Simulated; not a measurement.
# Static equation of state of I-4 (COD entry) Al2CdS4, size series (112 atoms)

The cell holds 112 atoms: 32 Al, 16 Cd and 64 S. Cell: a = 11.290 Å, b = 11.287 Å, c = 20.514 Å, α = 90.0°, β = 90.0°, γ = 90.0°. It derives from Al2CdS4 (I-4, COD entry), repeated 2×2×2. The starting structure: I-4 (COD entry) Al2CdS4 (cell 5.564, 5.564, 10.32, 90, 90, 90), 2 x 2 x 2 conventional cells; every coordinate displaced by a Gaussian of 0.08 Å.

Calculated with an electronic-structure code: Kohn-Sham DFT, PBE, PAW (set soft_1), plane waves; cutoff 420 eV, Γ point, gaussian smearing of 0.05 eV. Cell and atoms were relaxed first, to V0 = 23.341 Å³ an atom at a residual P0 = 0.004 GPa. The cell was then scaled evenly, and the atoms were relaxed at each volume.

| volume (Å³/atom) | pressure (GPa) |
| --- | --- |
| 21.007 | 4.959 |
| 21.940 | ? |
| 22.641 | 1.240 |
| 24.041 | -1.100 |
| 24.741 | -2.079 |

Task: Fit the third-order Birch–Murnaghan equation to the rows given and interpolate to the withheld row.

Worked fit:

Take the Eulerian strain f = ½[(V0/V)^(2/3) − 1] and the normalised pressure F = (P − P0) / [3f(1 + 2f)^(5/2)]. The third-order Birch–Murnaghan equation is then the line F = B0 + (3/2)B0(B′ − 4) f, so u = f and v = F.

| u = f | v = F (GPa) |
| --- | --- |
| 0.0363831 | 38.0879 |
| 0.0102569 | 38.1907 |
| -0.00975639 | 39.6146 |
| -0.0190505 | 40.1682 |

With n = 4: mean u = 0.00445829, mean v = 39.0153, Σ(u − ū)² = 0.0018075, Σ(u − ū)(v − v̄) = -0.070012. Slope b = -0.070012 / 0.0018075 = -38.733; intercept a = v̄ − b ū = 39.188.

So B0 = a = 39.2 GPa and B′ = 4 + 2b/(3a) = 3.34. At the withheld volume f = 0.02106, F = a + b f = 38.37 GPa, and P = P0 + 3f(1 + 2f)^(5/2) F.

Prediction at 21.940: 2.691 GPa. The run gave 2.677 GPa, so the fit is high by 0.014 GPa (0.53 % of the value).

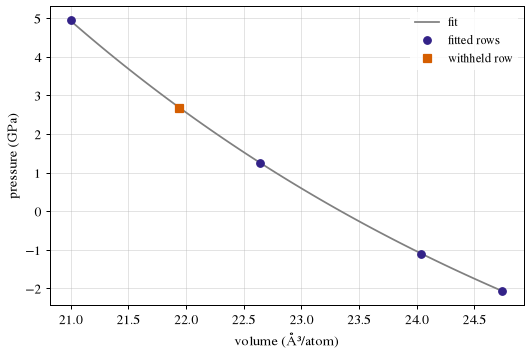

The fit, the rows that it rests on and the withheld row.

B′ = 3.3 lies in the range of 3 to 6 that is common for dense crystals. Among the rows given, the largest miss of the fit is at 21.007, by 0.040 GPa (0.57 % of the range of the table).

Limits: Static cells at zero temperature; the cell shape is held. The program notes that the SCF threshold of these relaxations is loose for the stress. Only the Γ point is sampled, in a cell whose shortest periodic width is 11 Å.

Wall times in the study that this comes from, which may hold more runs than are used here (PBE, Al2CdS4, 112 atoms, k-mesh 1×1×1, cutoff 420 eV), all on 4 threads of Arm Neoverse V1, shared host:

| run | runs | wall time |
| --- | --- | --- |
| SCF and DOS | 1 | 68 s |
| relaxation of atoms | 5 | 2.2 to 2.5 min each |

[Hosts, paths, dates, database ids (printed as entryN), source tags and the programs' standing remarks are cut or masked in the printed files.]
